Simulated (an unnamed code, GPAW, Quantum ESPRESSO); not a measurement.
# Simulated XPS, UPS and emission spectra of Mg, part 5 of 7

What would valence photoemission of Mg look like, and what sets its shape?

unnamed code, Quantum ESPRESSO 7.5 and GPAW 26.7.0; DFT, PBE, plane-wave PAW, default files, scalar-relativistic (the session's first sound run).

So far. Step 3 (With PBEsol): Of the bands kept, 4 cross the Fermi level on this path. Step 4 (The same cell in Quantum ESPRESSO): The run ends at a pressure of 0.70 GPa.

### Step 7. Quantum ESPRESSO: bands

Level of this step: DFT, PBE, plane waves, ultrasoft GBRV pseudopotentials, scalar-relativistic (Quantum ESPRESSO).

The bands are solved at chosen points on the fixed potential.

Input file bands.in:

```
&control
  calculation = 'bands'
  prefix = 'pes'
  outdir = './tmp'
  pseudo_dir = './pp'
  verbosity = 'high'
/
&system
  ibrav = 0
  nat = 4
  ntyp = 1
  ecutwfc = 40.0
  ecutrho = 200.0
  occupations = 'smearing'
  nbnd = 32
  smearing = 'fd'
  degauss = 0.00367
/
&electrons
  conv_thr = 4e-09
  mixing_beta = 0.5
  electron_maxstep = 120
  diago_full_acc = .true.
/
ATOMIC_SPECIES
Mg 24.3050 mg_pbe_v1.4.uspp.F.UPF
CELL_PARAMETERS angstrom
 3.176826166 0.000000000 0.000000000
 -1.588413083 2.751212163 0.000000000
 0.000000000 0.000000000 10.318862010
ATOMIC_POSITIONS crystal
Mg 0.666666667 0.333333333 0.750000000
Mg 0.000000000 0.000000000 0.500000000
Mg 0.333333333 0.666666667 0.250000000
Mg 0.000000000 0.000000000 0.000000000
K_POINTS crystal
93
 0.00000000 0.00000000 0.00000000 1
 0.05000000 0.00000000 0.00000000 1
 0.10000000 0.00000000 0.00000000 1
 0.15000000 0.00000000 0.00000000 1
 0.20000000 0.00000000 0.00000000 1
 0.25000000 0.00000000 0.00000000 1
 ! [... 85 more points ...]
 0.33333300 0.33333300 0.05000000 1
 0.33333300 0.33333300 0.00000000 1
```

On the command line:

```
$ OMP_NUM_THREADS=1 mpirun -n 4 pw.x -nk 4 -in bands.in > bands.out
```

The log of the run:

```text
[banner, memory and clock lines left out]
Program PWSCF v.7.5 starts

          URL

     Atomic positions and unit cell read from directory:
     ./tmp/pes.save/

     Message from routine setup:
     using ibrav=0 with symmetry is DISCOURAGED, use correct ibrav instead

     G-vector sticks info

     bravais-lattice index     =            0
     lattice parameter (alat)  =       6.0033  a.u.
     unit-cell volume          =     608.6196 (a.u.)^3
     number of atoms/cell      =            4
     number of atomic types    =            1
     number of electrons       =        40.00
     number of Kohn-Sham states=           32
     kinetic-energy cutoff     =      40.0000  Ry
     charge density cutoff     =     200.0000  Ry
     Exchange-correlation=  SLA  PW   PBX  PBC
                           (   1   4   3   4   0   0   0)

     celldm(1)=   6.003331  celldm(2)=   0.000000  celldm(3)=   0.000000
     celldm(4)=   0.000000  celldm(5)=   0.000000  celldm(6)=   0.000000

     crystal axes: (cart. coord. in units of alat)
               a(1) = (   1.000000   0.000000   0.000000 )
               a(2) = (  -0.500000   0.866025   0.000000 )
               a(3) = (   0.000000   0.000000   3.248167 )

     reciprocal axes: (cart. coord. in units 2 pi/alat)
               b(1) = (  1.000000  0.577350 -0.000000 )
               b(2) = (  0.000000  1.154701  0.000000 )
               b(3) = (  0.000000 -0.000000  0.307866 )

     PseudoPot. # 1 for Mg read from file:
     ./pp/mg_pbe_v1.4.uspp.F.UPF
     Pseudo is Ultrasoft, Zval = 10.0
     Generated by new atomic code, or converted to UPF format
     Using radial grid of  821 points,  7 beta functions with:
                l(1) =   0
                l(2) =   0
                l(3) =   0
                l(4) =   1
                l(5) =   1
                l(6) =   2
                l(7) =   2
     Q(r) pseudized with  8 coefficients,  rinner =    1.200   1.200   1.200
                                                       1.200   1.200

     atomic species   valence    mass     pseudopotential
     Mg               10.00    24.30500     Mg( 1.00)

     24 Sym. Ops., with inversion, found (12 have fractional translation)

                                    s                        frac. trans.

      isym =  1     identity

 cryst.   s( 1) = (     1          0          0      )
                  (     0          1          0      )
                  (     0          0          1      )

 cart.    s( 1) = (  1.0000000 -0.0000000  0.0000000 )
                  (  0.0000000  1.0000000  0.0000000 )
                  (  0.0000000  0.0000000  1.0000000 )

      isym =  2     180 deg rotation - cart. axis [0,0,1]

 cryst.   s( 2) = (    -1          0          0      )    f =(  0.0000000 )
                  (     0         -1          0      )       (  0.0000000 )
                  (     0          0          1      )       (  0.5000000 )

 cart.    s( 2) = ( -1.0000000  0.0000000  0.0000000 )    f =(  0.0000000 )
                  (  0.0000000 -1.0000000  0.0000000 )       (  0.0000000 )
                  (  0.0000000  0.0000000  1.0000000 )       (  1.6240835 )

      isym =  3     180 deg rotation - cart. axis [0,1,0]

 cryst.   s( 3) = (    -1          0          0      )    f =( -0.0000000 )
                  (     1          1          0      )       (  0.0000000 )
                  (     0          0         -1      )       ( -0.5000000 )

 cart.    s( 3) = ( -1.0000000 -0.0000000  0.0000000 )    f =( -0.0000000 )
                  (  0.0000000  1.0000000  0.0000000 )       (  0.0000000 )
                  (  0.0000000  0.0000000 -1.0000000 )       ( -1.6240835 )

      isym =  4     180 deg rotation - cart. axis [1,0,0]

 cryst.   s( 4) = (     1          0          0      )
                  (    -1         -1          0      )
                  (     0          0         -1      )

 cart.    s( 4) = (  1.0000000  0.0000000  0.0000000 )
                  (  0.0000000 -1.0000000  0.0000000 )
                  (  0.0000000  0.0000000 -1.0000000 )

      isym =  5      60 deg rotation - cryst. axis [0,0,1]

 cryst.   s( 5) = (     1          1          0      )    f =( -0.0000000 )
                  (    -1          0          0      )       (  0.0000000 )
                  (     0          0          1      )       (  0.5000000 )

 cart.    s( 5) = (  0.5000000 -0.8660254  0.0000000 )    f =( -0.0000000 )
                  (  0.8660254  0.5000000  0.0000000 )       (  0.0000000 )
                  (  0.0000000  0.0000000  1.0000000 )       (  1.6240835 )

      isym =  6      60 deg rotation - cryst. axis [0,0,-1]

 cryst.   s( 6) = (     0         -1          0      )    f =(  0.0000000 )
                  (     1          1          0      )       (  0.0000000 )
                  (     0          0          1      )       (  0.5000000 )

 cart.    s( 6) = (  0.5000000  0.8660254  0.0000000 )    f =( -0.0000000 )
                  ( -0.8660254  0.5000000  0.0000000 )       (  0.0000000 )
                  (  0.0000000  0.0000000  1.0000000 )       (  1.6240835 )

      isym =  7     120 deg rotation - cryst. axis [0,0,1]

 cryst.   s( 7) = (     0          1          0      )
                  (    -1         -1          0      )
                  (     0          0          1      )

 cart.    s( 7) = ( -0.5000000 -0.8660254  0.0000000 )
                  (  0.8660254 -0.5000000  0.0000000 )
                  (  0.0000000  0.0000000  1.0000000 )

      isym =  8     120 deg rotation - cryst. axis [0,0,-1]

 cryst.   s( 8) = (    -1         -1          0      )
                  (     1          0          0      )
                  (     0          0          1      )

 cart.    s( 8) = ( -0.5000000  0.8660254  0.0000000 )
                  ( -0.8660254 -0.5000000  0.0000000 )
                  (  0.0000000  0.0000000  1.0000000 )

      isym =  9     180 deg rotation - cryst. axis [1,-1,0]

 cryst.   s( 9) = (     0         -1          0      )    f =(  0.0000000 )
[...]
cart.    s( 9) = (  0.5000000 -0.8660254  0.0000000 )    f =(  0.0000000 )
[...]
isym = 10     180 deg rotation - cryst. axis [2,1,0]

 cryst.   s(10) = (     1          1          0      )    f =(  0.0000000 )
[...]
cart.    s(10) = (  0.5000000  0.8660254  0.0000000 )    f =( -0.0000000 )
[...]
isym = 11     180 deg rotation - cryst. axis [0,1,0]

 cryst.   s(11) = (    -1         -1          0      )
[...]
cart.    s(11) = ( -0.5000000 -0.8660254  0.0000000 )
[...]
isym = 12     180 deg rotation - cryst. axis [1,1,0]

[...]
k(    2) = (   0.0500000   0.0288675   0.0000000), wk =   0.0215054
        k(    3) = (   0.1000000   0.0577350   0.0000000), wk =   0.0215054
        k(    4) = (   0.1500000   0.0866025   0.0000000), wk =   0.0215054
        k(    5) = (   0.2000000   0.1154701   0.0000000), wk =   0.0215054
        k(    6) = (   0.2500000   0.1443376   0.0000000), wk =   0.0215054
        k(    7) = (   0.3000000   0.1732051   0.0000000), wk =   0.0215054
        k(    8) = (   0.3500000   0.2020726   0.0000000), wk =   0.0215054
        k(    9) = (   0.4000000   0.2309401   0.0000000), wk =   0.0215054
        k(   10) = (   0.4500000   0.2598076   0.0000000), wk =   0.0215054
        k(   11) = (   0.5000000   0.2886751   0.0000000), wk =   0.0215054
        k(   12) = (   0.4833333   0.3175426   0.0000000), wk =   0.0215054
        k(   13) = (   0.4666666   0.3464100   0.0000000), wk =   0.0215054
        k(   14) = (   0.4499999   0.3752775   0.0000000), wk =   0.0215054
        k(   15) = (   0.4333332   0.4041450   0.0000000), wk =   0.0215054
        k(   16) = (   0.4166665   0.4330124   0.0000000), wk =   0.0215054
[...]
cryst. coord.
[...]
k(   86) = (   0.3333330   0.3333330   0.3500000), wk =   0.0215054
        k(   87) = (   0.3333330   0.3333330   0.3000000), wk =   0.0215054
        k(   88) = (   0.3333330   0.3333330   0.2500000), wk =   0.0215054
        k(   89) = (   0.3333330   0.3333330   0.2000000), wk =   0.0215054
        k(   90) = (   0.3333330   0.3333330   0.1500000), wk =   0.0215054
        k(   91) = (   0.3333330   0.3333330   0.1000000), wk =   0.0215054
        k(   92) = (   0.3333330   0.3333330   0.0500000), wk =   0.0215054
        k(   93) = (   0.3333330   0.3333330   0.0000000), wk =   0.0215054

     Dense  grid:    29133 G-vectors     FFT dimensions: (  27,  27,  90)

     Smooth grid:    20743 G-vectors     FFT dimensions: (  25,  25,  80)

     The potential is recalculated from file :
     ./tmp/pes.save/charge-density

     Starting wfcs are   20 randomized atomic wfcs +   12 random wfcs

     Band Structure Calculation
     Davidson diagonalization with overlap

     Computing kpt #:     1  of    24 on this pool

     Computing kpt #:     2  of    24 on this pool

     Computing kpt #:     3  of    24 on this pool

     Computing kpt #:     4  of    24 on this pool

     Computing kpt #:     5  of    24 on this pool

     Computing kpt #:     6  of    24 on this pool

     Computing kpt #:     7  of    24 on this pool

     Computing kpt #:     8  of    24 on this pool

     Computing kpt #:     9  of    24 on this pool

     Computing kpt #:    10  of    24 on this pool

     Computing kpt #:    11  of    24 on this pool

     Computing kpt #:    12  of    24 on this pool

     Computing kpt #:    13  of    24 on this pool

     Computing kpt #:    14  of    24 on this pool

     Computing kpt #:    15  of    24 on this pool

     Computing kpt #:    16  of    24 on this pool

     Computing kpt #:    17  of    24 on this pool

     Computing kpt #:    18  of    24 on this pool

     Computing kpt #:    19  of    24 on this pool

     Computing kpt #:    20  of    24 on this pool

     Computing kpt #:    21  of    24 on this pool

     Computing kpt #:    22  of    24 on this pool

     Computing kpt #:    23  of    24 on this pool

     Computing kpt #:    24  of    24 on this pool

     ethr =  1.00E-11,  avg # of iterations = 31.1

     End of band structure calculation

          k = 0.0000 0.0000 0.0000 (  2559 PWs)   bands (ev):

   -70.4299 -70.4294 -70.4245 -70.4240 -37.2170 -37.2023 -37.1966 -37.1874
   -37.1874 -37.1862 -37.1862 -37.1819 -37.1816 -37.1816 -37.1804 -37.1804
    -1.4549  -0.0446  -0.0444   3.8444   4.3096  10.6276  10.6367  16.6288
    16.6288  16.7126  16.7126  17.3925  17.3925  17.4227  17.4227  17.7700

          k = 0.0500 0.0289 0.0000 (  2573 PWs)   bands (ev):

   -70.4298 -70.4294 -70.4244 -70.4240 -37.2168 -37.2024 -37.1968 -37.1880
   -37.1876 -37.1866 -37.1864 -37.1821 -37.1820 -37.1817 -37.1810 -37.1805
    -1.4049   0.0045   0.0048   3.8897   4.3582  10.6652  10.6765  15.4015
    15.8946  16.3488  16.4617  16.8443  16.9548  16.9840  17.5831  17.8047

          k = 0.1000 0.0577 0.0000 (  2579 PWs)   bands (ev):

   -70.4297 -70.4292 -70.4243 -70.4239 -37.2160 -37.2025 -37.1974 -37.1897
   -37.1881 -37.1877 -37.1868 -37.1835 -37.1828 -37.1823 -37.1822 -37.1809
    -1.2551   0.1519   0.1521   4.0255   4.5032  10.7716  10.7927  13.8762
    14.9260  15.0035  15.1903  16.1425  16.3403  16.3471  17.4090  17.7173

          k = 0.1500 0.0866 0.0000 (  2585 PWs)   bands (ev):

   -70.4294 -70.4290 -70.4241 -70.4237 -37.2147 -37.2028 -37.1986 -37.1924
   -37.1890 -37.1890 -37.1875 -37.1857 -37.1856 -37.1829 -37.1828 -37.1814
    -1.0060   0.3969   0.3971   4.2521   4.7425  10.8988  10.9682  12.4176
    13.4481  13.5449  14.5667  15.3734  15.7409  15.7442  16.7800  16.8260

          k = 0.2000 0.1155 0.0000 (  2583 PWs)   bands (ev):

[...]
k = 0.2500 0.1443 0.0000 (  2592 PWs)   bands (ev):

[...]
k = 0.3000 0.1732 0.0000 (  2596 PWs)   bands (ev):

[...]
k = 0.3500 0.2021 0.0000 (  2598 PWs)   bands (ev):

[...]
k = 0.4000 0.2309 0.0000 (  2600 PWs)   bands (ev):

[...]
k = 0.4500 0.2598 0.0000 (  2598 PWs)   bands (ev):

[...]
k = 0.5000 0.2887 0.0000 (  2600 PWs)   bands (ev):

[...]
k = 0.4833 0.3175 0.0000 (  2594 PWs)   bands (ev):

[...]
k = 0.4667 0.3464 0.0000 (  2604 PWs)   bands (ev):

[...]
k = 0.4500 0.3753 0.0000 (  2604 PWs)   bands (ev):

[...]
k = 0.4333 0.4041 0.0000 (  2612 PWs)   bands (ev):

[...]
k = 0.4167 0.4330 0.0000 (  2624 PWs)   bands (ev):

[...]
k = 0.1667 0.2887 0.1539 (  2584 PWs)   bands (ev):

[...]
k = 0.1333 0.2309 0.1539 (  2592 PWs)   bands (ev):

[...]
k = 0.1000 0.1732 0.1539 (  2580 PWs)   bands (ev):

[...]
k = 0.0667 0.1155 0.1539 (  2578 PWs)   bands (ev):

[...]
k = 0.0333 0.0577 0.1539 (  2558 PWs)   bands (ev):

[...]
k = 0.0000 0.0000 0.1539 (  2560 PWs)   bands (ev):

   -70.4297 -70.4297 -70.4242 -70.4242 -37.2121 -37.2121 -37.1869 -37.1869
   -37.1868 -37.1868 -37.1868 -37.1868 -37.1809 -37.1809 -37.1809 -37.1809
    -1.1000  -1.1000   1.6858   1.6858   7.0785   7.0785  14.6498  14.6498
    16.8181  16.8181  16.8181  16.8181  17.0679  17.0679  17.0679  17.0679

          k = 0.5000 0.2887 0.1539 (  2608 PWs)   bands (ev):

   -70.4274 -70.4274 -70.4224 -70.4224 -37.2141 -37.2141 -37.2108 -37.2108
   -37.1967 -37.1967 -37.1939 -37.1939 -37.1894 -37.1894 -37.1865 -37.1865
     3.6707   3.6707   3.7873   3.7873   6.2393   6.2393   6.6961   6.6961
    11.3920  11.3920  11.6293  11.6293  12.8277  12.8277  14.5653  14.5653

          k = 0.5000 0.2887 0.1385 (  2606 PWs)   bands (ev):

[... further rows ...]
```

Electronic bands along the path, in eV, zero at the Fermi level; # counts the bands kept:

```tsv
point	#1	#2	#3	#4	#5	#6	#7	#8
Γ	-6.95	-5.54	-5.54	-1.65	-1.19	5.13	5.14	11.13
M	-2.10	-2.09	-1.03	-1.00	-0.45	-0.42	2.84	3.00
K	-0.56	-0.56	-0.53	0.26	0.47	0.47	1.12	1.12
Γ	-6.95	-5.54	-5.54	-1.65	-1.19	5.13	5.14	11.13
A	-6.60	-6.60	-3.81	-3.81	1.58	1.58	9.15	9.15
L	-1.83	-1.83	-1.71	-1.71	0.74	0.74	1.20	1.20
H	-0.34	-0.34	-0.24	-0.24	-0.12	-0.12	2.03	2.03
A	-6.60	-6.60	-3.81	-3.81	1.58	1.58	9.15	9.15
jump to L	-1.83	-1.83	-1.71	-1.71	0.74	0.74	1.20	1.20
M	-2.10	-2.09	-1.03	-1.00	-0.45	-0.42	2.84	3.00
jump to H	-0.34	-0.34	-0.24	-0.24	-0.12	-0.12	2.03	2.03
K	-0.56	-0.56	-0.53	0.26	0.47	0.47	1.12	1.12
```

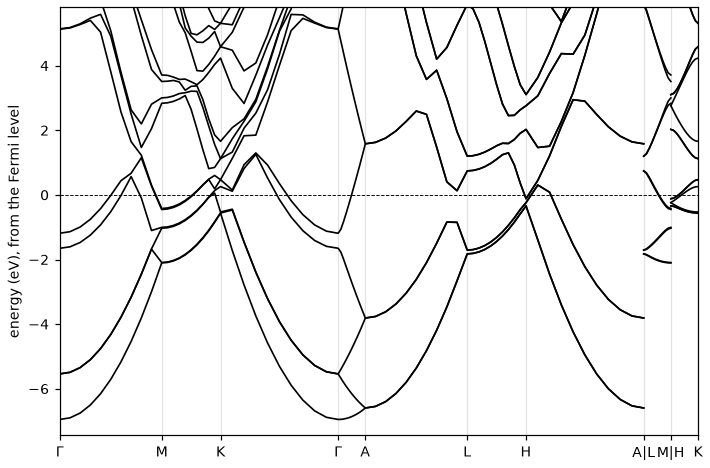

Electronic bands along the path.

Of the bands kept, 4 cross the Fermi level on this path.

[end of part 5 of 7]

[Logs are printed without paths, hosts, clocks, repeated set-up lines and the standing remarks that a program may print on its own settings, such as how far it seeks lower states.]

[Hosts, paths, dates, database ids (printed as entryN), source tags and the programs' standing remarks are cut or masked in the printed files.]

[Maps of the electrostatic potential energy from the unnamed code leave out the sawtooth potential of an applied field or a dipole correction, so their vacuum need not be flat; work functions include it.]

[Peak lists hold at most the 14 tallest peaks of each spectrum; further lines can be left out.]
